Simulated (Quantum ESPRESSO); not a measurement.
**AlCo: band-structure run (part 1 of 2)**

System: AlCo (P-1, 2 atoms in the cell).
Method: Kohn-Sham DFT of a periodic cell, LDA, DFT+U, PseudoDojo 0.4.1 SR LDA stringent, spin-polarised (Quantum ESPRESSO 7.5).

The structure derives from a Materials Project entry.

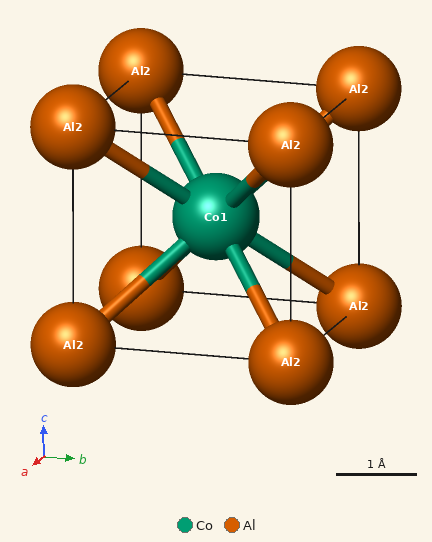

**Figure 1.** The structure (ball-and-stick view of the cell of the calculation, seen slightly off an axis; atoms are numbered from 1 in the order of the input). An atom can appear more than once, as a periodic image.

The input:
```
&CONTROL
  calculation = 'scf'
  prefix = 'pwscf'
  outdir = './tmp'
  pseudo_dir = './pseudo'
  tprnfor = .true.
  tstress = .true.
  disk_io = 'low'
/
&SYSTEM
  ibrav = 0
  celldm(1) = 8
  nat = 2
  ntyp = 2
  ecutwfc = 104
  nbnd = 19
  occupations = 'smearing'
  smearing = 'mv'
  degauss = 0.00734986
  nspin = 2
  starting_magnetization(1) = 0.1176
  starting_magnetization(2) = 0
  starting_ns_eigenvalue(1,1,1) = 0.677
  starting_ns_eigenvalue(2,1,1) = 0.737
  starting_ns_eigenvalue(3,1,1) = 0.31
  starting_ns_eigenvalue(4,1,1) = 0.832
  starting_ns_eigenvalue(5,1,1) = 0.248
  starting_ns_eigenvalue(1,2,1) = 0.791
  starting_ns_eigenvalue(2,2,1) = 0.549
  starting_ns_eigenvalue(3,2,1) = 0.237
  starting_ns_eigenvalue(4,2,1) = 0.274
  starting_ns_eigenvalue(5,2,1) = 0.14
  nosym = .true.
/
&ELECTRONS
  conv_thr = 4d-10
  electron_maxstep = 120
  mixing_beta = 0.3
/
ATOMIC_SPECIES
Co    58.9332 Co.upf
Al    26.9815 Al.upf
CELL_PARAMETERS alat
  0.6637800017892  -0.0160614909805   0.0016235109568
 -0.0160614909805   0.6664497123718  -0.0040629111679
  0.0016235109568  -0.0040629111679   0.6681568437096
ATOMIC_POSITIONS crystal
Co     0.5000000000    0.5000000000    0.5000000000
Al     0.0000000000    0.0000000000    0.0000000000
K_POINTS automatic
6 6 6 0 0 0
HUBBARD {ortho-atomic}
U Co-3d 3.0
```

File pp_density.in:
```
&INPUTPP
  prefix = 'pwscf'
  outdir = './tmp'
  filplot = 'density.dat'
  plot_num = 0
/
&PLOT
  nfile = 1
  filepp(1) = 'density.dat'
  iflag = 3
  output_format = 6
  fileout = 'density.cube'
/
```

File pp_potential.in:
```
&INPUTPP
  prefix = 'pwscf'
  outdir = './tmp'
  filplot = 'potential.dat'
  plot_num = 11
/
&PLOT
  nfile = 1
  filepp(1) = 'potential.dat'
  iflag = 3
  output_format = 6
  fileout = 'potential.cube'
/
```

File pp_spin.in:
```
&INPUTPP
  prefix = 'pwscf'
  outdir = './tmp'
  filplot = 'spin.dat'
  plot_num = 6
/
&PLOT
  nfile = 1
  filepp(1) = 'spin.dat'
  iflag = 3
  output_format = 6
  fileout = 'spin.cube'
/
```

File pp_elf.in:
```
&INPUTPP
  prefix = 'pwscf'
  outdir = './tmp'
  filplot = 'elf.dat'
  plot_num = 8
/
&PLOT
  nfile = 1
  filepp(1) = 'elf.dat'
  iflag = 3
  output_format = 6
  fileout = 'elf.cube'
/
```

File bands.in:
```
&CONTROL
  calculation = 'bands'
  prefix = 'pwscf'
  outdir = './tmp'
  pseudo_dir = './pseudo'
  disk_io = 'low'
  verbosity = 'high'
/
&SYSTEM
  ibrav = 0
  celldm(1) = 8
  nat = 2
  ntyp = 2
  ecutwfc = 104
  nbnd = 19
  occupations = 'smearing'
  smearing = 'mv'
  degauss = 0.00734986
  nspin = 2
  starting_magnetization(1) = 0.1176
  starting_magnetization(2) = 0
  starting_ns_eigenvalue(1,1,1) = 0.677
  starting_ns_eigenvalue(2,1,1) = 0.737
  starting_ns_eigenvalue(3,1,1) = 0.31
  starting_ns_eigenvalue(4,1,1) = 0.832
  starting_ns_eigenvalue(5,1,1) = 0.248
  starting_ns_eigenvalue(1,2,1) = 0.791
  starting_ns_eigenvalue(2,2,1) = 0.549
  starting_ns_eigenvalue(3,2,1) = 0.237
  starting_ns_eigenvalue(4,2,1) = 0.274
  starting_ns_eigenvalue(5,2,1) = 0.14
  nosym = .true.
/
&ELECTRONS
  conv_thr = 1d-08
  electron_maxstep = 120
  mixing_beta = 0.3
  diago_full_acc = .true.
  startingwfc = 'random'
/
ATOMIC_SPECIES
Co    58.9332 Co.upf
Al    26.9815 Al.upf
CELL_PARAMETERS alat
  0.6637800017892  -0.0160614909805   0.0016235109568
 -0.0160614909805   0.6664497123718  -0.0040629111679
  0.0016235109568  -0.0040629111679   0.6681568437096
ATOMIC_POSITIONS crystal
Co     0.5000000000    0.5000000000    0.5000000000
Al     0.0000000000    0.0000000000    0.0000000000
K_POINTS crystal
60
 0.0000000000  0.0000000000 -0.5000000000 1
 0.0000000000  0.0000000000 -0.4166666667 1
 0.0000000000  0.0000000000 -0.3333333333 1
 0.0000000000  0.0000000000 -0.2500000000 1
 0.0000000000  0.0000000000 -0.1666666667 1
 0.0000000000  0.0000000000 -0.0833333333 1
 0.0000000000  0.0000000000  0.0000000000 1
-0.0833333333  0.0000000000  0.0000000000 1
-0.1666666667  0.0000000000  0.0000000000 1
-0.2500000000  0.0000000000  0.0000000000 1
-0.3333333333  0.0000000000  0.0000000000 1
-0.4166666667  0.0000000000  0.0000000000 1
-0.5000000000  0.0000000000  0.0000000000 1
-0.5000000000  0.0000000000 -0.5000000000 1
-0.4444444444  0.0000000000 -0.4444444444 1
-0.3888888889  0.0000000000 -0.3888888889 1
-0.3333333333  0.0000000000 -0.3333333333 1
-0.2777777778  0.0000000000 -0.2777777778 1
-0.2222222222  0.0000000000 -0.2222222222 1
-0.1666666667  0.0000000000 -0.1666666667 1
-0.1111111111  0.0000000000 -0.1111111111 1
-0.0555555556  0.0000000000 -0.0555555556 1
 0.0000000000  0.0000000000  0.0000000000 1
 0.0000000000  0.0833333333  0.0000000000 1
 0.0000000000  0.1666666667  0.0000000000 1
 0.0000000000  0.2500000000  0.0000000000 1
 0.0000000000  0.3333333333  0.0000000000 1
 0.0000000000  0.4166666667  0.0000000000 1
 0.0000000000  0.5000000000  0.0000000000 1
 0.0000000000  0.5000000000 -0.5000000000 1
 0.0000000000  0.4444444444 -0.4444444444 1
 0.0000000000  0.3888888889 -0.3888888889 1
 0.0000000000  0.3333333333 -0.3333333333 1
 0.0000000000  0.2777777778 -0.2777777778 1
 0.0000000000  0.2222222222 -0.2222222222 1
 0.0000000000  0.1666666667 -0.1666666667 1
 0.0000000000  0.1111111111 -0.1111111111 1
 0.0000000000  0.0555555556 -0.0555555556 1
 0.0000000000  0.0000000000  0.0000000000 1
-0.0555555556  0.0555555556  0.0000000000 1
-0.1111111111  0.1111111111  0.0000000000 1
-0.1666666667  0.1666666667  0.0000000000 1
-0.2222222222  0.2222222222  0.0000000000 1
-0.2777777778  0.2777777778  0.0000000000 1
-0.3333333333  0.3333333333  0.0000000000 1
-0.3888888889  0.3888888889  0.0000000000 1
-0.4444444444  0.4444444444  0.0000000000 1
-0.5000000000  0.5000000000  0.0000000000 1
-0.5000000000  0.5000000000 -0.5000000000 1
-0.4545454545  0.4545454545 -0.4545454545 1
-0.4090909091  0.4090909091 -0.4090909091 1
-0.3636363636  0.3636363636 -0.3636363636 1
-0.3181818182  0.3181818182 -0.3181818182 1
-0.2727272727  0.2727272727 -0.2727272727 1
-0.2272727273  0.2272727273 -0.2272727273 1
-0.1818181818  0.1818181818 -0.1818181818 1
-0.1363636364  0.1363636364 -0.1363636364 1
-0.0909090909  0.0909090909 -0.0909090909 1
-0.0454545455  0.0454545455 -0.0454545455 1
 0.0000000000  0.0000000000  0.0000000000 1
HUBBARD {ortho-atomic}
U Co-3d 3.0
```

Launched with:
```bash
OMP_NUM_THREADS=1 pw.x -in pw.in > pw.out
OMP_NUM_THREADS=1 pp.x -in pp_density.in > pp_density.out
OMP_NUM_THREADS=1 pp.x -in pp_potential.in > pp_potential.out
OMP_NUM_THREADS=1 pp.x -in pp_spin.in > pp_spin.out
OMP_NUM_THREADS=1 pp.x -in pp_elf.in > pp_elf.out
OMP_NUM_THREADS=1 pw.x -in bands.in > bands.out
```

The program's output:
```
This program is part of the open-source Quantum ESPRESSO suite
     for quantum simulation of materials; please cite
         "P. Giannozzi et al., J. Phys.:Condens. Matter 21 395502 (2009);
         "P. Giannozzi et al., J. Phys.:Condens. Matter 29 465901 (2017);
         "P. Giannozzi et al., J. Chem. Phys. 152 154105 (2020);
          URL
     in publications or presentations arising from this work. More details at

     G-vector sticks info
     --------------------
     sticks:   dense  smooth     PW     G-vecs:    dense   smooth      PW
     Sum         937     937    285                21693    21693    3649

     Using Slab Decomposition

     bravais-lattice index     =            0
     lattice parameter (alat)  =       8.0000  a.u.
     unit-cell volume          =     151.2405 (a.u.)^3
     number of atoms/cell      =            2
     number of atomic types    =            2
     number of electrons       =        20.00
     number of Kohn-Sham states=           19
     kinetic-energy cutoff     =     104.0000  Ry
     charge density cutoff     =     416.0000  Ry
     scf convergence threshold =      4.0E-10
     mixing beta               =       0.3000
     number of iterations used =            8  plain     mixing
     Exchange-correlation= SLA  PW   NOGX NOGC
                           (   1   4   0   0   0   0   0)
     Hubbard projectors: ortho-atomic
     Hubbard parameters of DFT+U (Dudarev formulation) in eV:
     U(Co-3d) =  3.0000

     Internal variables: lda_plus_u =T, lda_plus_u_kind = 0

     Internal variables: orbital_resolved =F, hub_pot_fix =F, apply_U = F

     celldm(1)=   8.000000  celldm(2)=   0.000000  celldm(3)=   0.000000
     celldm(4)=   0.000000  celldm(5)=   0.000000  celldm(6)=   0.000000

     crystal axes: (cart. coord. in units of alat)
               a(1) = (   0.663780  -0.016061   0.001624 )
               a(2) = (  -0.016061   0.666450  -0.004063 )
               a(3) = (   0.001624  -0.004063   0.668157 )

     reciprocal axes: (cart. coord. in units 2 pi/alat)
               b(1) = (  1.507410  0.036308 -0.003442 )
               b(2) = (  0.036308  1.501418  0.009042 )
               b(3) = ( -0.003442  0.009042  1.496718 )

     PseudoPot. # 1 for Co read from file:
     Co.upf
     Pseudo is Norm-conserving + core correction, Zval = 17.0
     Generated using ONCVPSP code by D. R. Hamann
     Using radial grid of 1372 points,  6 beta functions with:
                l(1) =   0
                l(2) =   0
                l(3) =   1
                l(4) =   1
                l(5) =   2
                l(6) =   2

     PseudoPot. # 2 for Al read from file:
     Al.upf
     Pseudo is Norm-conserving + core correction, Zval =  3.0
     Generated using ONCVPSP code by D. R. Hamann
     Using radial grid of 1854 points,  6 beta functions with:
                l(1) =   0
                l(2) =   0
                l(3) =   1
                l(4) =   1
                l(5) =   2
                l(6) =   2

     atomic species   valence    mass     pseudopotential
     Co               17.00    58.93320     Co( 1.00)
     Al                3.00    26.98150     Al( 1.00)

     Starting magnetic structure
     atomic species   magnetization
     Co              0.118
     Al              0.000

     No symmetry found

   Cartesian axes

     site n.     atom                  positions (alat units)
         1        Co     tau(   1) = (   0.3246710   0.3231627   0.3328587  )
         2        Al     tau(   2) = (   0.0000000   0.0000000   0.0000000  )

     number of k points=   112  Marzari-Vanderbilt smearing, width (Ry)=  0.0073

     Number of k-points >= 100: set verbosity='high' to print them.

     Dense  grid:    21693 G-vectors     FFT dimensions: (  36,  36,  36)

     Generating pointlists ...
     new r_m :   0.2336 (alat units)  1.8686 (a.u.) for type    1
     new r_m :   0.2336 (alat units)  1.8686 (a.u.) for type    2

     Initial potential from superposition of free atoms

     starting charge      19.9976, renormalised to      20.0000

     STARTING HUBBARD OCCUPATIONS:

     =================== HUBBARD OCCUPATIONS ===================
     ------------------------ ATOM    1 ------------------------
     Tr[ns(  1)] (up, down, total) =   5.00000  2.00000  7.00000
     Atomic magnetic moment for atom   1 =   3.00000
     SPIN  1
     eigenvalues:
       1.000  1.000  1.000  1.000  1.000
     eigenvectors (columns):
       1.000  0.000  0.000  0.000  0.000
       0.000  1.000  0.000  0.000  0.000
       0.000  0.000  1.000  0.000  0.000
       0.000  0.000  0.000  1.000  0.000
       0.000  0.000  0.000  0.000  1.000
     occupation matrix ns (before diag.):
       1.000  0.000  0.000  0.000  0.000
       0.000  1.000  0.000  0.000  0.000
       0.000  0.000  1.000  0.000  0.000
       0.000  0.000  0.000  1.000  0.000
       0.000  0.000  0.000  0.000  1.000
     SPIN  2
     eigenvalues:
       0.400  0.400  0.400  0.400  0.400
     eigenvectors (columns):
       1.000  0.000  0.000  0.000  0.000
       0.000  1.000  0.000  0.000  0.000
       0.000  0.000  1.000  0.000  0.000
       0.000  0.000  0.000  1.000  0.000
       0.000  0.000  0.000  0.000  1.000
     occupation matrix ns (before diag.):
       0.400  0.000  0.000  0.000  0.000
       0.000  0.400  0.000  0.000  0.000
       0.000  0.000  0.400  0.000  0.000
       0.000  0.000  0.000  0.400  0.000
       0.000  0.000  0.000  0.000  0.400

     Number of occupied Hubbard levels =    7.0000

     Atomic wfc used for Hubbard projectors are orthogonalized

     Starting wfcs are   14 randomized atomic wfcs +    5 random wfcs

     Self-consistent Calculation

     iteration #  1     ecut=   104.00 Ry     beta= 0.30
     Davidson diagonalization with overlap
     ethr =  1.00E-02,  avg # of iterations =  5.5

     =================== HUBBARD OCCUPATIONS ===================
     ------------------------ ATOM    1 ------------------------
     Tr[ns(  1)] (up, down, total) =   4.71523  3.70691  8.42214
     Atomic magnetic moment for atom   1 =   1.00832
     SPIN  1
     eigenvalues:
       0.940  0.942  0.943  0.945  0.946
     eigenvectors (columns):
       0.727 -0.582  0.185 -0.306  0.075
       0.020  0.174  0.632 -0.084 -0.750
       0.051  0.165  0.698  0.372  0.586
      -0.646 -0.730  0.224 -0.011  0.003
       0.227 -0.267 -0.169  0.872 -0.297
     occupation matrix ns (before diag.):
       0.941 -0.000 -0.000  0.001 -0.001
      -0.000  0.945 -0.002  0.000  0.001
      -0.000 -0.002  0.944  0.000  0.000
       0.001  0.000  0.000  0.941  0.000
      -0.001  0.001  0.000  0.000  0.945
     SPIN  2
     eigenvalues:
       0.652  0.656  0.784  0.801  0.814
     eigenvectors (columns):
       0.984  0.172  0.008  0.047 -0.001
      -0.001  0.002 -0.736  0.129 -0.664
       0.004  0.011  0.628 -0.235 -0.742
       0.172 -0.985  0.006 -0.001 -0.009
       0.047  0.007 -0.252 -0.962  0.092
     occupation matrix ns (before diag.):
       0.652  0.000 -0.001 -0.001 -0.007
       0.000  0.797  0.014  0.000 -0.004
      -0.001  0.014  0.801  0.002  0.002
      -0.001  0.000  0.002  0.656 -0.000
      -0.007 -0.004  0.002 -0.000  0.800

     Number of occupied Hubbard levels =    8.4221

     WARNING!!! Modifying starting ns matrices according to input values

     =================== HUBBARD OCCUPATIONS ===================
     ------------------------ ATOM    1 ------------------------
     Tr[ns(  1)] (up, down, total) =   2.80400  1.99100  4.79500
     Atomic magnetic moment for atom   1 =   0.81300
     SPIN  1
     eigenvalues:
       0.248  0.310  0.677  0.737  0.832
     eigenvectors (columns):
      -0.075 -0.185 -0.727 -0.582 -0.306
       0.750 -0.632 -0.020  0.174 -0.084
      -0.586 -0.698 -0.051  0.165  0.372
      -0.003 -0.224  0.646 -0.730 -0.011
       0.297  0.169 -0.227 -0.267  0.872
     occupation matrix ns (before diag.):
       0.697 -0.021 -0.090  0.011 -0.011
      -0.021  0.292  0.024 -0.059 -0.070
      -0.090  0.024  0.374 -0.066  0.166
       0.011 -0.059 -0.066  0.691  0.024
      -0.011 -0.070  0.166  0.024  0.751
     SPIN  2
     eigenvalues:
       0.140  0.237  0.274  0.549  0.791
     eigenvectors (columns):
      -0.001 -0.008 -0.047  0.172  0.984
      -0.664  0.736 -0.129  0.002 -0.001
      -0.742 -0.628  0.235  0.011  0.004
      -0.009 -0.006  0.001 -0.985  0.172
       0.092  0.252  0.962  0.007  0.047
     occupation matrix ns (before diag.):
       0.783 -0.000  0.002  0.041  0.024
      -0.000  0.195 -0.049 -0.001  0.001
       0.002 -0.049  0.186 -0.004  0.015
       0.041 -0.001 -0.004  0.556  0.002
       0.024  0.001  0.015  0.002  0.272

     Number of occupied Hubbard levels =    4.7950

     Threshold (ethr) on eigenvalues was too large:
     Diagonalizing with lowered threshold

     Davidson diagonalization with overlap
     ethr =  8.63E-04,  avg # of iterations =  1.1

     total energy              =    -312.14414033 Ry
     estimated scf accuracy    <       0.39929614 Ry

     total magnetization       =     0.86 Bohr mag/cell
     absolute magnetization    =     1.24 Bohr mag/cell

     iteration #  2     ecut=   104.00 Ry     beta= 0.30
     Davidson diagonalization with overlap
     ethr =  2.00E-03,  avg # of iterations =  1.1

     total energy              =    -312.19771534 Ry
     estimated scf accuracy    <       0.19376837 Ry

     total magnetization       =     1.00 Bohr mag/cell
     absolute magnetization    =     1.24 Bohr mag/cell

     iteration #  3     ecut=   104.00 Ry     beta= 0.30
     Davidson diagonalization with overlap
     ethr =  9.69E-04,  avg # of iterations =  1.1

     total energy              =    -312.28919313 Ry
     estimated scf accuracy    <       0.12058542 Ry

     total magnetization       =     0.63 Bohr mag/cell
     absolute magnetization    =     0.96 Bohr mag/cell

     iteration #  4     ecut=   104.00 Ry     beta= 0.30
     Davidson diagonalization with overlap
     ethr =  6.03E-04,  avg # of iterations =  1.1

     total energy              =    -312.29897029 Ry
     estimated scf accuracy    <       0.01772620 Ry

     total magnetization       =     0.46 Bohr mag/cell
     absolute magnetization    =     0.80 Bohr mag/cell

     iteration #  5     ecut=   104.00 Ry     beta= 0.30
     Davidson diagonalization with overlap
     ethr =  8.86E-05,  avg # of iterations =  2.1

     total energy              =    -312.29542596 Ry
     estimated scf accuracy    <       0.00754486 Ry

     total magnetization       =     0.30 Bohr mag/cell
     absolute magnetization    =     0.68 Bohr mag/cell

     iteration #  6     ecut=   104.00 Ry     beta= 0.30
     Davidson diagonalization with overlap
     ethr =  3.77E-05,  avg # of iterations =  1.3
```

Time and hardware: the LDA+U band structure behind this (2 atoms in its input) needed 6.3 min (wall time) on one thread of Arm Neoverse V1. The host was shared, so the time is rough.
